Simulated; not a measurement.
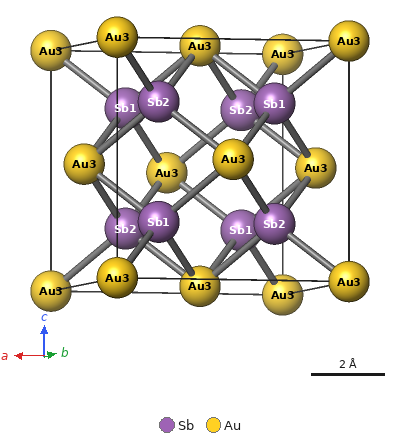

**Figure 1.** The structure as given in the input (ball-and-stick view of the cell 4 times as large as that of the calculation, set on its symmetry axes, seen at an oblique angle; atoms are numbered from 1 in the order of the input). An atom can appear more than once, as a periodic image. Near neighbours in the periodic cell (some may lie outside the picture): Sb has 4 Au at 2.89 Å; Au has 8 Sb at 2.89 Å.

Single-point calculation of Sb$_{2}$Au

System: Sb$_{2}$Au (Fm-3m, 3 atoms in the cell).
Method: DFT PBEsol, scalar-relativistic, plane waves, PAW, no spin polarisation.

The structure derives from an entry of the Crystallography Open Database. Figures and captions count atoms from 1; the log counts them from 0 in places.

Input:
```yaml
crystal:
  lattice:
    - [0.0, 3.3390565596, 3.3390565596]
    - [3.3390565596, 0.0, 3.3390565596]
    - [3.3390565596, 3.3390565596, 0.0]
  atoms:
    - { symbol: Sb, position: [0.25, 0.25, 0.25] }
    - { symbol: Sb, position: [0.75, 0.75, 0.75] }
    - { symbol: Au, position: [0.0, 0.0, 0.0] }
basis:
  ecutwfc: 420
  ecutrho_ratio: 4
kpoints:
  mp_grid: { grid: [10, 10, 10] }
hamiltonian:
  xc: pbesol
scf:
  occupations: { method: gaussian, width: 0.05 }
output:
  forces: true
  stress: true
  eigenvalues: true
```

Launched with:
```bash
dft run input.yaml --threads 8 --pin off --max-ram 15360MiB --backend cpu --events-out ev --progress --plain --runs-dir out
```

The program's output:
```
Engine: dft, aarch64-unknown-linux-gnu
Pseudopotentials: kind: paw
Pseudopotential: Sb, paw, valence charge 15, recommended cutoff 420 eV (normal), Sb.paw
Pseudopotential: Au, paw, valence charge 19, recommended cutoff 420 eV (normal), Au.paw
Functional definition: PBEsol
  exchange = pbesol_x
  correlation = pbesol_c
Crystal: 3 atoms, lattice volume = 74.456 Å³
Basis set: ecut = 420 eV, 1459 PW (Γ), exchange–correlation on 64×64×64 points (8 copies of the dense FFT grid, shifted against one another)
Bands: 30, of which v1, the nominal top of the filled ones, is band 25 counted from 1 (24 counted from 0)
Symmetry: 48 space group operations
Space group: Fm-3m (ITA 225), of the structure as read, at distance tolerance 4.2e-5 Å
k-points: 47 of 1000
Non-local potential: Sb, projectors of the file, l = 0: 2, l = 1: 2, l = 2: 2, l = 3: 2
Non-local potential: Au, projectors of the file, l = 0: 3, l = 1: 2, l = 2: 2, l = 3: 1
PAW form: soft (Blöchl's): semilocal exchange-correlation on the pseudo side does not see the compensation charge
PAW frozen core: Sb, regenerated for the run's functional, and the local potential with it (the file was generated under x = pbe(κ = 0.804, μ = 0.2195149727645171), c = pbe(β = 0.06672455060314922))
PAW frozen core: Au, regenerated for the run's functional, and the local potential with it (the file was generated under x = pbe(κ = 0.804, μ = 0.2195149727645171), c = pbe(β = 0.06672455060314922))
PAW one-centre angular grid: Sb, 590 points (default); XC on 64 Gauss nodes
PAW one-centre angular grid: Au, 590 points (default); XC on 64 Gauss nodes
Initial density: superposition of atomic densities (neutral atoms: chi_scale 0, normalization atom), corrected by the library's trained network
Initial wavefunctions: pseudopotential atomic-orbital guess
Functional: x = pbesol(κ = 0.804, μ = 0.12345679012345678), c = pbesol(β = 0.046)
SCF iter   1: F=—  HF=-25823.046460 eV  |F-HF|=—  |Δ(HF+E_count)|=         —  Δρ=5.57e-3  dr2=2.67e-2  ethr=1.77e-3  ⟨swp⟩=6.9  Hψ=6159  notcnv=0
preconditioner: auto → LDOS  [metal: Δε(μ)=0.035 eV  Ē_g=8.857 eV  σ=0.050 eV  W_gap=0.37  n_scr=14 (ndim 8)  ℏωp=19.7 eV  f_vac=0.038  D(μ)=2.30/eV (n_scr^D=14)  β→1.0]
SCF iter   2: F=—  HF=-25823.041814 eV  |F-HF|=—  |Δ(HF+E_count)|=   4.65e-3  Δρ=1.95e-3  dr2=2.04e-3  ethr=5.45e-5  ⟨swp⟩=2.1  Hψ=2517  notcnv=0  defer=50
SCF iter   3: F=—  HF=-25823.041033 eV  |F-HF|=—  |Δ(HF+E_count)|=   7.81e-4  Δρ=7.35e-4  dr2=3.96e-4  ethr=4.16e-6  ⟨swp⟩=2.0  Hψ=2500  notcnv=0  defer=50
SCF iter   4: F=—  HF=-25823.040933 eV  |F-HF|=—  |Δ(HF+E_count)|=   9.97e-5  Δρ=1.95e-4  dr2=3.59e-5  ethr=8.09e-7  ⟨swp⟩=2.9  Hψ=2569  notcnv=0  defer=50
SCF iter   5: F=—  HF=-25823.040922 eV  |F-HF|=—  |Δ(HF+E_count)|=   1.13e-5  Δρ=3.29e-5  dr2=7.98e-7  ethr=7.33e-8  ⟨swp⟩=2.0  Hψ=1677  notcnv=0  defer=50
SCF iter   6: F=-25823.040922 eV  HF=-25823.040922 eV  |F-HF|=2.12e-8  |Δ(HF+E_count)|=   1.61e-7  Δρ=5.75e-6  dr2=3.14e-8  ethr=2.04e-10  ⟨swp⟩=8.7  Hψ=7210  notcnv=0
SCF 1 converged in 6 iterations: F = -25823.040922 eV  dr2 = 3.14e-8
  greatest PAW one-centre occupation: 1.001 electrons in one spin orbital (limit 2), on the Au atom at site 2 (counted from 0), in its partial waves of l = 0
SCF converged after 6 iterations
Free energy (F): -25823.040922 eV
Harris-Foulkes:  -25823.040922 eV  (|F-HF|=2.12e-8)
Internal energy: -25823.038287 eV  (E = F + TS)
E sigma→0 (E₀):  -25823.039604 eV
Entropy (-TS):   -0.002634 eV (-0.878 meV/atom)
Fermi energy:    13.340514 eV
--- Per-component energies (eV) ---
  E_band       = -617.400274
  E_kinetic    = 1021.207369
  E_local      = -5494.286848  (includes V_loc(G=0)·N_el)
  E_nonlocal   = 802.795527
  E_hartree    = 2435.130817
  E_xc         = -503.557544
  E_vxc        = -470.361638  (∫ρ·V_xc dr)
  E_paw        = -18562.178647  (= ΣΔE_a)
  E_vpaw       = -1347.015833  (= ΣTr[D̂ρ^β])
  E_aug_tail   = 0.001349  (compensation charges beyond the density's cutoff)
  E_ewald      = -5523.123503
  E_core_change = 0.973193  (= ΣΔE_core)
  E_smearing   = -0.002634  (= −TS)
  E_closure    = 0.000000  (closes the sum)
  Σ components = -25823.040922   (vs F -25823.040922, Δ=0.00e0)
--- Forces (eV/Å), atoms counted from 1 ---
  atom   1  Sb    -0.00000000     0.00000000     0.00000000
  atom   2  Sb     0.00000000     0.00000000     0.00000000
  atom   3  Au    -0.00000000     0.00000000     0.00000000
  max |Σ_I F_I| component: 1.85e-17 eV/Å
--- Stress (GPa, compression-positive) ---
        3.927127      -0.000000      -0.000000
       -0.000000       3.927127      -0.000000
       -0.000000       0.000000       3.927127
  P = ⅓ Tr σ = 3.9271 GPa (39.271 kbar)
--- Band table (eV; the first three rows and the last of 47) ---
  k-point 0: bands = ["-93.4382", "-44.8232", "-44.8232", "-44.8232", "-16.2330", "-16.2330", "-16.1942", "-16.1942", "-16.1942", "-16.1504", "-16.1504", "-16.1504", "-16.1094", "-16.1094", "0.3900", "6.5139", "6.7642", "6.7642", "6.7642", "8.0502", "8.0502", "13.0735", "13.0735", "13.0735", "13.8948", "13.8948", "13.8948", "14.8508", "15.9355", "15.9355"]
  k-point 1: bands = ["-93.4382", "-44.8232", "-44.8232", "-44.8232", "-16.2300", "-16.2300", "-16.1935", "-16.1931", "-16.1931", "-16.1514", "-16.1514", "-16.1513", "-16.1124", "-16.1124", "0.4891", "5.7583", "6.8032", "6.8032", "7.5448", "8.0359", "8.0359", "12.0281", "12.7639", "12.7639", "13.6342", "13.9456", "13.9456", "15.4418", "16.1772", "16.1772"]
  k-point 2: bands = ["-93.4382", "-44.8233", "-44.8232", "-44.8232", "-16.2212", "-16.2212", "-16.1911", "-16.1898", "-16.1898", "-16.1544", "-16.1544", "-16.1539", "-16.1212", "-16.1212", "0.7809", "4.9510", "6.9056", "6.9056", "8.0088", "8.0088", "8.3148", "10.6854", "12.1839", "12.1839", "13.2180", "13.8768", "13.8768", "15.6985", "16.8623", "16.8623"]
  k-point 46: bands = ["-93.4382", "-44.8234", "-44.8233", "-44.8233", "-16.2114", "-16.1996", "-16.1905", "-16.1808", "-16.1711", "-16.1711", "-16.1633", "-16.1557", "-16.1439", "-16.1304", "2.9813", "3.3033", "6.1065", "7.0909", "7.7481", "7.8926", "8.0971", "8.1796", "9.3149", "11.8393", "13.6555", "15.1202", "16.6032", "17.4868", "17.7098", "20.7466"]
```

Results in brief:

```tsv
quantity	value
outcome	converged
space group (tolerance 0.01 Å)	Fm-3m (225)
electrons treated	49
free energy	−25823.0409 eV
Fermi energy	13.341 eV
gap on the k-point mesh	none (metallic)
pressure	3.93 GPa
largest force (length of the vector)	under 0.001 eV/Å
hardware	8 threads of Arm Neoverse V2, 24 GiB of memory available, shared host
wall time	0.88 s (CPU time 5.2 s)
peak memory	0.47 GiB
```

Notes:

Spin–orbit coupling is left out, which matters for Au.
